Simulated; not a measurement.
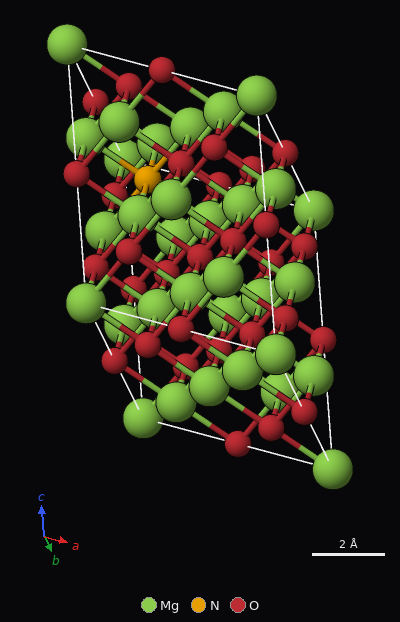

Figure 1. The structure as given in the input (ball-and-stick view of the cell of the calculation, seen at an oblique angle). An atom can appear more than once, as a periodic image.

**Geometry relaxation of Mg₁₆NO₁₅ (part 1 of 3)**

The run: geometry relaxation of Mg₁₆NO₁₅ (defect cell, 32 atoms in the cell). Method and program: DFT PBE, scalar-relativistic, plane waves, PAW, spin-polarised.

The structure derives from a Materials Project entry. It belongs to a series of runs on one base structure; here: N on a O site (b), charge +0, atoms relaxed at the host's cell. Figures and captions count atoms from 1; the log counts them from 0 in places.

What the program printed
```
Engine: dft, aarch64-unknown-linux-gnu
Pseudopotentials: kind: paw
Pseudopotential: Mg, paw, valence charge 10, recommended cutoff 420 eV (normal), Mg.paw
Pseudopotential: N, paw, valence charge 5, recommended cutoff 420 eV (normal), N.paw
Pseudopotential: O, paw, valence charge 6, recommended cutoff 420 eV (normal), O.paw
Functional definition: PBE
  parameter kappa = 0.804
  parameter beta = 0.06672455060314922
  exchange = pbe_x(kappa = kappa, mu = beta*pi^2/3)
  correlation = pbe_c(beta = beta)
Crystal: 32 atoms, lattice volume = 307.841 Å³
Basis set: ecut = 420 eV, 6051 PW (Γ), exchange–correlation on 100×100×100 points (8 copies of the dense FFT grid, shifted against one another)
Bands: 161, of which v1, the nominal top of the filled ones, is band 128 counted from 1 (127 counted from 0)
Symmetry: 48 space group operations
Space group: Im-3m (ITA 229), of the structure as read, at distance tolerance 6.8e-5 Å
Magnetic group: BNS 229.140 (UNI 1642), of the structure as read, at distance tolerance 6.8e-5 Å
k-points: 3 of 8
Non-local potential: Mg, projectors of the file, l = 0: 3, l = 1: 2, l = 2: 1
Non-local potential: N, projectors of the file, l = 0: 2, l = 1: 2, l = 2: 1
Non-local potential: O, projectors of the file, l = 0: 2, l = 1: 2, l = 2: 1
PAW form: soft (Blöchl's): semilocal exchange-correlation on the pseudo side does not see the compensation charge
PAW one-centre angular grid: Mg, 110 points (default); XC on 64 Gauss nodes
PAW one-centre angular grid: N, 110 points (default); XC on 64 Gauss nodes
PAW one-centre angular grid: O, 110 points (default); XC on 64 Gauss nodes
Initial density: superposition of atomic densities (chi_scale 0.1, normalization cell, long waves kept (reshape's long-wave potential 0.10 eV rms))
Starting moments: Σ|m| = 1.001 μB on 7 of 32 sites
Initial wavefunctions: pseudopotential atomic-orbital guess
Functional: x = pbe(κ = 0.804, μ = 0.2195149727645171), c = pbe(β = 0.06672455060314922)
SCF iter   1: F=—  HF=-39721.919677 eV  |F-HF|=—  |Δ(HF+E_count)|=         —  Δρ=4.70e-2 (↑3.73e-2 ↓4.70e-2)  dr2=1.99e1  dr2_m=2.72e-1  M=0.080 μB ∫|m|=0.102 μB  β_m=0.30  ethr=3.10e-3  ⟨swp⟩=6.0  Hψ=4118  notcnv=0  defer=10
preconditioner: auto → Resta (q_TF=auto, 2.644 Å⁻¹)  ε∞=3.4  [insulator: Δε(μ)=0.126 eV  Ē_g=15.362 eV  σ=0.010 eV  W_gap=0.78  n_scr=86 (ndim 8)  ℏωp=23.9 eV  f_vac=0.000  D(μ)=51.77/eV (n_scr^D=886)  ε∞_Penn≈3.4]
spin=Collinear: Resta preconditioning applied to the charge; magnetization (m = ρ↑ − ρ↓) channel mixes plain (no charge-response kernel on spin).
SCF iter   2: F=—  HF=-39719.019365 eV  |F-HF|=—  |Δ(HF+E_count)|=    2.90e0  Δρ=2.86e-2 (↑2.26e-2 ↓2.86e-2)  dr2=4.89e0  dr2_m=1.46e-1  M=0.538 μB ∫|m|=0.542 μB  β_m=0.30  ethr=3.10e-3  ⟨swp⟩=2.0  Hψ=1444  notcnv=0  defer=162
SCF iter   3: F=—  HF=-39718.824639 eV  |F-HF|=—  |Δ(HF+E_count)|=   1.95e-1  Δρ=1.83e-2 (↑1.35e-2 ↓1.83e-2)  dr2=1.56e0  dr2_m=1.65e-1  M=1.000 μB ∫|m|=1.003 μB  β_m=0.30  ethr=1.92e-3  ⟨swp⟩=2.3  Hψ=1096  notcnv=0  defer=164
SCF iter   4: F=—  HF=-39719.143352 eV  |F-HF|=—  |Δ(HF+E_count)|=   3.19e-1  Δρ=7.58e-3 (↑7.58e-3 ↓5.90e-3)  dr2=7.49e-2  dr2_m=9.35e-2  M=1.000 μB ∫|m|=1.009 μB  β_m=0.30  ethr=6.13e-4  ⟨swp⟩=2.2  Hψ=1662  notcnv=0  defer=164
SCF iter   5: F=—  HF=-39719.175536 eV  |F-HF|=—  |Δ(HF+E_count)|=   3.22e-2  Δρ=5.09e-3 (↑5.09e-3 ↓4.67e-3)  dr2=2.60e-2  dr2_m=5.52e-2  M=1.000 μB ∫|m|=1.019 μB  β_m=0.30  ethr=2.94e-5  ⟨swp⟩=2.7  Hψ=1360  notcnv=0  defer=161
SCF iter   6: F=—  HF=-39719.195853 eV  |F-HF|=—  |Δ(HF+E_count)|=   2.03e-2  Δρ=3.29e-3 (↑3.28e-3 ↓3.29e-3)  dr2=1.82e-3  dr2_m=2.98e-2  M=1.000 μB ∫|m|=1.026 μB  β_m=0.30  ethr=1.02e-5  ⟨swp⟩=2.3  Hψ=1716  notcnv=0  defer=161
SCF iter   7: F=—  HF=-39719.202758 eV  |F-HF|=—  |Δ(HF+E_count)|=   6.91e-3  Δρ=2.46e-3 (↑2.46e-3 ↓2.37e-3)  dr2=3.18e-4  dr2_m=1.63e-2  M=1.000 μB ∫|m|=1.033 μB  β_m=0.30  ethr=7.13e-7  ⟨swp⟩=2.0  Hψ=1671  notcnv=0  defer=161
Mixer restart at iter 7: flushing history
spin-set hold released at iteration 7 (site moments contracting): the magnetisation degrees of freedom join the quasi-Newton model from the next iteration; the mixer history was flushed
SCF iter   8: F=—  HF=-39719.206487 eV  |F-HF|=—  |Δ(HF+E_count)|=   3.73e-3  Δρ=1.83e-3 (↑1.83e-3 ↓1.81e-3)  dr2=3.20e-4  dr2_m=9.23e-3  M=1.000 μB ∫|m|=1.039 μB  β_m=0.65  ethr=1.25e-7  ⟨swp⟩=2.5  Hψ=1681  notcnv=0  defer=161
SCF iter   9: F=—  HF=-39719.211506 eV  |F-HF|=—  |Δ(HF+E_count)|=   5.02e-3  Δρ=2.84e-4 (↑2.84e-4 ↓1.38e-4)  dr2=3.27e-4  dr2_m=5.17e-5  M=1.000 μB ∫|m|=1.060 μB  β_m=0.63  ethr=1.25e-7  ⟨swp⟩=3.0  Hψ=1874  notcnv=0  defer=161
SCF iter  10: F=—  HF=-39719.211486 eV  |F-HF|=—  |Δ(HF+E_count)|=   2.02e-5  Δρ=1.04e-4 (↑7.90e-5 ↓1.04e-4)  dr2=4.32e-5  dr2_m=2.01e-5  M=1.000 μB ∫|m|=1.061 μB  β_m=0.69  ethr=1.25e-7  ⟨swp⟩=2.2  Hψ=1154  notcnv=0  defer=161
SCF iter  11: F=—  HF=-39719.211497 eV  |F-HF|=—  |Δ(HF+E_count)|=   1.10e-5  Δρ=3.26e-5 (↑3.25e-5 ↓3.26e-5)  dr2=2.31e-6  dr2_m=2.57e-6  M=1.000 μB ∫|m|=1.063 μB  β_m=0.76  ethr=6.13e-9  ⟨swp⟩=17.5  Hψ=8824  notcnv=0
SCF iter  12: F=-39719.211500 eV  HF=-39719.211500 eV  |F-HF|=2.09e-7  |Δ(HF+E_count)|=   2.66e-6  Δρ=9.76e-6 (↑9.76e-6 ↓6.65e-6)  dr2=3.92e-7  dr2_m=8.13e-8  M=1.000 μB ∫|m|=1.063 μB  ethr=9.06e-10  ⟨swp⟩=9.3  Hψ=6175  notcnv=0
SCF 1 converged in 12 iterations: F = -39719.211500 eV  dr2 = 3.92e-7
  Residual-converged pass: ⟨swp⟩=1.0  Hψ=990  notcnv=0  max |occ|·‖R‖ = 6.9e-9 eV (tolerance 1.0e-8 eV)  dr2=3.92e-7  dr2_m=8.13e-8  dr2_onsite=5.13e-8  max |Δocc| = 1.5e-14
  greatest PAW one-centre occupation: 1.000 electrons in one spin orbital (limit 2), on the Mg atom at site 12 (counted from 0), in its partial waves of l = 0
relax step   1: F+E_penalty+E_count = -39719.21149957 eV  Δ(F+E_penalty+E_count) = +0.000e0 eV  max|allowed force component| = 1.351e-1 eV/Å  Δτ_max = 0.0000 Å  (12 SCF iters, dr2 threshold 1.56e-5 eV, accepted)
Initial density: handed on by an earlier stage of this run
Starting moments: Σ|m| = 1.001 μB on 7 of 32 sites; this step starts from the density that it was given
Initial wavefunctions: those handed on with the density
iter 1 solved again at ethr=9.33e-7 eV; its pass at ethr=3.10e-3 eV (dr2=2.38e-3 eV) is discarded
SCF iter   1: F=—  HF=-39719.226762 eV  |F-HF|=—  |Δ(HF+E_count)|=         —  Δρ=4.84e-4 (↑3.01e-4 ↓4.84e-4)  dr2=2.39e-3  dr2_m=6.68e-5  M=1.000 μB ∫|m|=1.063 μB  β_m=0.30  ethr=9.33e-7  ⟨swp⟩=2.0  Hψ=2539  notcnv=0  defer=158
preconditioner: auto → Resta (q_TF=auto, 2.644 Å⁻¹)  ε∞=3.4  [insulator: Δε(μ)=0.082 eV  Ē_g=15.536 eV  σ=0.010 eV  W_gap=0.83  n_scr=86 (ndim 8)  ℏωp=23.9 eV  f_vac=0.000  D(μ)=26.50/eV (n_scr^D=320)  ε∞_Penn≈3.4]
spin=Collinear: Resta preconditioning applied to the charge; magnetization (m = ρ↑ − ρ↓) channel mixes plain (no charge-response kernel on spin).
SCF iter   2: F=—  HF=-39719.226457 eV  |F-HF|=—  |Δ(HF+E_count)|=   3.05e-4  Δρ=2.85e-4 (↑1.82e-4 ↓2.85e-4)  dr2=6.25e-4  dr2_m=2.71e-5  M=1.000 μB ∫|m|=1.063 μB  β_m=0.43  ethr=9.33e-7  ⟨swp⟩=2.0  Hψ=1128  notcnv=0  defer=158
SCF iter   3: F=—  HF=-39719.226213 eV  |F-HF|=—  |Δ(HF+E_count)|=   2.44e-4  Δρ=1.21e-4 (↑8.36e-5 ↓1.21e-4)  dr2=9.31e-5  dr2_m=4.88e-6  M=1.000 μB ∫|m|=1.063 μB  β_m=0.55  ethr=2.45e-7  ⟨swp⟩=2.0  Hψ=1082  notcnv=0  defer=158
SCF iter   4: F=—  HF=-39719.226215 eV  |F-HF|=—  |Δ(HF+E_count)|=   2.42e-6  Δρ=2.12e-5 (↑1.78e-5 ↓2.12e-5)  dr2=1.97e-6  dr2_m=4.18e-7  M=1.000 μB ∫|m|=1.063 μB  β_m=0.67  ethr=3.65e-8  ⟨swp⟩=2.0  Hψ=1297  notcnv=0  defer=158
iter 5 did not close the SCF: its close was put off for a magnetic moment that had not settled (scf_convergence_deferred on its scf_iter line)
SCF iter   5: F=-39719.226216 eV  HF=-39719.226216 eV  |F-HF|=2.08e-7  |Δ(HF+E_count)|=   8.46e-7  Δρ=8.35e-6 (↑8.35e-6 ↓7.91e-6)  dr2=5.14e-7  dr2_m=3.08e-8  M=1.000 μB ∫|m|=1.063 μB  β_m=0.67  ethr=4.47e-10  ⟨swp⟩=13.5  Hψ=6482  notcnv=0
SCF iter   6: F=-39719.226216 eV  HF=-39719.226216 eV  |F-HF|=9.98e-9  |Δ(HF+E_count)|=   2.10e-8  Δρ=2.03e-6 (↑2.03e-6 ↓1.80e-6)  dr2=3.33e-8  dr2_m=7.02e-10  M=1.000 μB ∫|m|=1.063 μB  ethr=2.02e-10  ⟨swp⟩=5.2  Hψ=5131  notcnv=0
SCF 2 converged in 6 iterations: F = -39719.226216 eV  dr2 = 3.33e-8
relax step   2: F+E_penalty+E_count = -39719.22621595 eV  Δ(F+E_penalty+E_count) = -1.472e-2 eV  max|allowed force component| = 8.496e-2 eV/Å  Δτ_max = 0.0066 Å  (6 SCF iters, dr2 threshold 1.14e-6 eV, accepted)
SCF iter   1: F=—  HF=-39719.234557 eV  |F-HF|=—  |Δ(HF+E_count)|=         —  Δρ=8.85e-4 (↑4.79e-4 ↓8.85e-4)  dr2=7.17e-3  dr2_m=2.56e-4  M=1.000 μB ∫|m|=1.064 μB  β_m=0.30  ethr=1.77e-5  ⟨swp⟩=3.3  Hψ=1611  notcnv=0  defer=158
preconditioner: auto → Resta (q_TF=auto, 2.644 Å⁻¹)  ε∞=3.4  [insulator: Δε(μ)=0.076 eV  Ē_g=15.538 eV  σ=0.010 eV  W_gap=0.83  n_scr=86 (ndim 8)  ℏωp=23.9 eV  f_vac=0.000  D(μ)=26.50/eV (n_scr^D=320)  ε∞_Penn≈3.4]
spin=Collinear: Resta preconditioning applied to the charge; magnetization (m = ρ↑ − ρ↓) channel mixes plain (no charge-response kernel on spin).
SCF iter   2: F=—  HF=-39719.233652 eV  |F-HF|=—  |Δ(HF+E_count)|=   9.05e-4  Δρ=4.96e-4 (↑2.81e-4 ↓4.96e-4)  dr2=1.66e-3  dr2_m=9.39e-5  M=1.000 μB ∫|m|=1.063 μB  β_m=0.42  ethr=2.81e-6  ⟨swp⟩=2.0  Hψ=1440  notcnv=0  defer=158
SCF iter   3: F=—  HF=-39719.233481 eV  |F-HF|=—  |Δ(HF+E_count)|=   1.70e-4  Δρ=2.15e-4 (↑1.33e-4 ↓2.15e-4)  dr2=2.56e-4  dr2_m=1.62e-5  M=1.000 μB ∫|m|=1.063 μB  β_m=0.56  ethr=6.52e-7  ⟨swp⟩=2.0  Hψ=1174  notcnv=0  defer=158
SCF iter   4: F=—  HF=-39719.233487 eV  |F-HF|=—  |Δ(HF+E_count)|=   5.22e-6  Δρ=3.20e-5 (↑2.64e-5 ↓3.20e-5)  dr2=3.94e-6  dr2_m=8.43e-7  M=1.000 μB ∫|m|=1.063 μB  β_m=0.65  ethr=1.00e-7  ⟨swp⟩=2.0  Hψ=1296  notcnv=0  defer=158
SCF iter   5: F=—  HF=-39719.233309 eV  |F-HF|=—  |Δ(HF+E_count)|=   1.78e-4  Δρ=1.25e-5 (↑1.20e-5 ↓1.25e-5)  dr2=9.53e-7  dr2_m=9.64e-8  M=1.000 μB ∫|m|=1.063 μB  β_m=0.69  ethr=1.55e-9  ⟨swp⟩=2.0  Hψ=1271  notcnv=0  defer=158
iter 6 did not close the SCF: its close was put off for a magnetic moment that had not settled (scf_convergence_deferred on its scf_iter line)
SCF iter   6: F=-39719.233309 eV  HF=-39719.233309 eV  |F-HF|=3.13e-8  |Δ(HF+E_count)|=   2.47e-7  Δρ=3.07e-6 (↑3.07e-6 ↓2.79e-6)  dr2=8.08e-8  dr2_m=9.11e-10  M=1.000 μB ∫|m|=1.063 μB  β_m=0.67  ethr=3.92e-11  ⟨swp⟩=12.3  Hψ=6837  notcnv=0
SCF iter   7: F=-39719.233309 eV  HF=-39719.233309 eV  |F-HF|=1.06e-9  |Δ(HF+E_count)|=   2.76e-9  Δρ=1.20e-6 (↑1.11e-6 ↓1.20e-6)  dr2=1.02e-8  dr2_m=3.45e-10  M=1.000 μB ∫|m|=1.063 μB  ethr=3.17e-11  ⟨swp⟩=5.0  Hψ=4797  notcnv=0
SCF 3 converged in 7 iterations: F = -39719.233309 eV  dr2 = 1.02e-8
  greatest PAW one-centre occupation: 1.000 electrons in one spin orbital (limit 2), on the Mg atom at site 14 (counted from 0), in its partial waves of l = 0
relax step   3: F+E_penalty+E_count = -39719.23330894 eV  Δ(F+E_penalty+E_count) = -7.093e-3 eV  max|allowed force component| = 1.332e-2 eV/Å  Δτ_max = 0.0088 Å  (7 SCF iters, accepted)
```

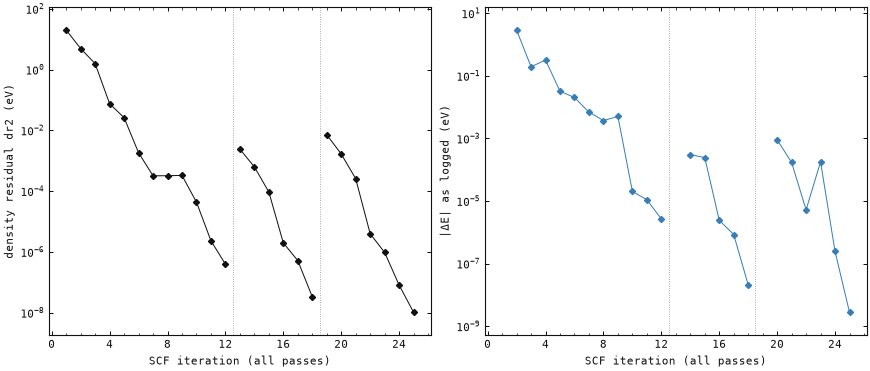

Figure 2. Convergence of the self-consistent field: density residual dr2 and size of the energy change against the SCF iteration. The dotted lines part the SCF passes of the relaxation: geometry steps, rejected trials and re-solves on a re-selected basis. The passes take 12, 6 and 7 iterations.

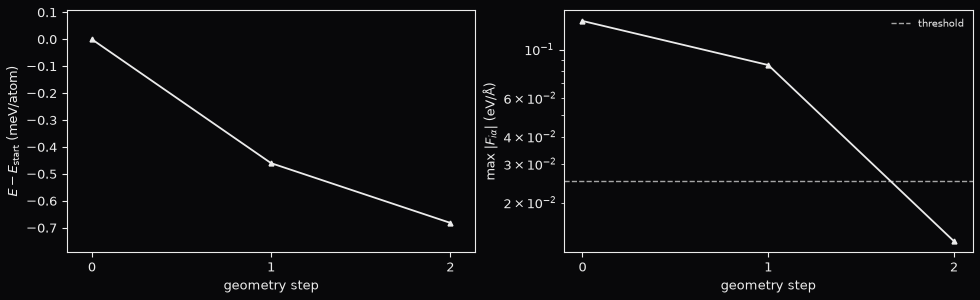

Figure 3. Progress of the relaxation, step by step (the first geometry is step 0 here and step 1 in the log). After 2 geometry steps the energy has fallen by 0.7 meV per atom. The largest force component goes from 0.14 to 0.013 eV/Å. The largest moves, 0.015 Å, are those of 12 atoms (O18, O19, O21, O22 and others). Largest moves by element: O 0.015 Å, Mg 0.014 Å. N stays in place. The cell doesn't change. Among the contacts that change: Mg12–O28 2.127 → 2.113 Å, Mg12–N17 2.127 → 2.140 Å, Mg12–O19 2.127 → 2.137 Å, Mg11–O21 2.127 → 2.116 Å. (Atoms are counted from 1 in the order of the input.)

```
SCF converged after 7 iterations
Magnetization: 1.0000 μB (128.0000 up, 127.0000 down)
Absolute magnetization: 1.0625 μB (∫|ρ↑−ρ↓|, with the PAW one-centre terms)
Spin contamination: 0.0025 ħ² per cell (⟨S²⟩ above its minimum at these occupations)
Per-site moments (μB) at R_I (Å): [(0.002170657868478147, 0.8717217014077078), (0.00011241275835956457, 0.8730201722083916), (0.0021706578684781356, 0.8717217014077083), (0.00011241275835952197, 0.8730201722083918), (-0.000304413027735461, 0.8773238759833543), (0.0021706578684781343, 0.8717217014077083), (0.002170657868478059, 0.8717217014077082), (0.00011241275835963185, 0.8730201722083921), (0.00011241275835953148, 0.8730201722083921), (-0.000304413027735227, 0.8773238759833539), (0.0001124127583595207, 0.8730201722083918), (0.002170657868478004, 0.8717217014077082), (0.0021706578684782232, 0.8717217014077082), (-0.0003044130277354471, 0.8773238759833539), (0.00011241275835950607, 0.8730201722083919), (-0.00030441302773530745, 0.8773238759833543), (0.5176359445244652, 0.8828840313622915), (0.024492843867361242, 0.8730201722083916), (0.024492843867361468, 0.8730201722083921), (0.008857282455538535, 0.8717217014077082), (0.024492843867361447, 0.8730201722083921), (0.02449284386736131, 0.8730201722083921), (0.024492843867361332, 0.8730201722083919), (0.008857282455538885, 0.8717217014077082), (0.024492843867361412, 0.8730201722083921), (0.02449284386736137, 0.8730201722083921), (0.024492843867361568, 0.8730201722083918), (0.008857282455538523, 0.8717217014077078), (0.024492843867361523, 0.8730201722083918), (0.02449284386736136, 0.8730201722083918), (0.024492843867361325, 0.8730201722083921), (0.024492843867361367, 0.8730201722083919)]
Free energy (F): -39719.233309 eV
Harris-Foulkes:  -39719.233309 eV  (|F-HF|=1.06e-9)
Internal energy: -39719.231984 eV  (E = F + TS)
E sigma→0 (E₀):  -39719.232646 eV
Entropy (-TS):   -0.001325 eV (-0.041 meV/atom)
Fermi energy:    8.527085 eV
--- Per-component energies (eV) ---
  E_band       = -4766.651555
  E_kinetic    = 4034.530712
  E_local      = -25843.981027  (includes V_loc(G=0)·N_el)
  E_nonlocal   = 2282.705748
  E_hartree    = 8940.246340
  E_xc         = -1665.821126
  E_vxc        = -2134.137031  (∫ρ·V_xc dr)
  E_paw        = -7170.315784  (= ΣΔE_a)
  E_vpaw       = -986.301565  (= ΣTr[D̂ρ^β])
  E_aug_tail   = 0.037178  (compensation charges beyond the density's cutoff)
  E_ewald      = -20296.634025
  E_smearing   = -0.001325  (= −TS)
  E_closure    = 0.000000  (closes the sum)
  Σ components = -39719.233309   (vs F -39719.233309, Δ=0.00e0)
```

Run time: the PBE relaxation behind this (32 atoms in its input) took 23 s on 4 threads of Arm Neoverse V1, with a peak memory of 1.1 GiB. The command was `dft run input.yaml --threads 4 --pin off --max-ram 10240MiB --backend cpu --events-out ev --progress --plain --runs-dir out`. The machine was shared, and the program was a development build.
